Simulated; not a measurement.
# ThTe: vibrational heat capacity

ThTe, cubic, space group Pm3̄m (No. 221), with a = 3.838 Å. The phonons behind the curve were computed with PBE by linear response on a 3 × 3 × 3 mesh of wavevectors.

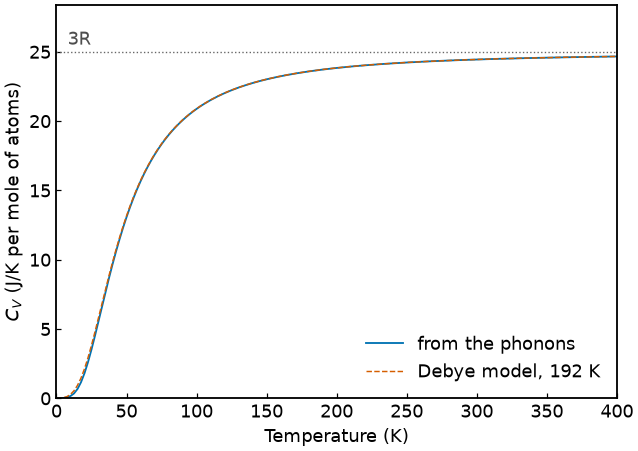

At 300 K the heat capacity is 24.4 J/K per mole of atoms, 98 % of the classical 3R = 24.9. It passes half of the classical value at 48 K. The highest phonon frequency is 132 cm⁻¹, which corresponds to 190 K: far below that temperature the stiffest modes are hardly excited. The dashed line is a Debye model with 192 K, taken from the second moment of the spectrum. It departs most near 20 K, where it is 0.3 J/K higher than the sum over the computed modes. The calculation is harmonic and at constant volume, so a measured heat capacity at constant pressure lies somewhat higher at high temperature.

Measured cost: 22 s on 1 × NVIDIA GB200 (shared by up to 2 runs) with 18 threads of Arm Neoverse V2, shared host (DFPT phonons, PBE, ThTe, 2 atoms, k-mesh 12×12×12, cutoff 1120 eV, q-mesh 3×3×3).
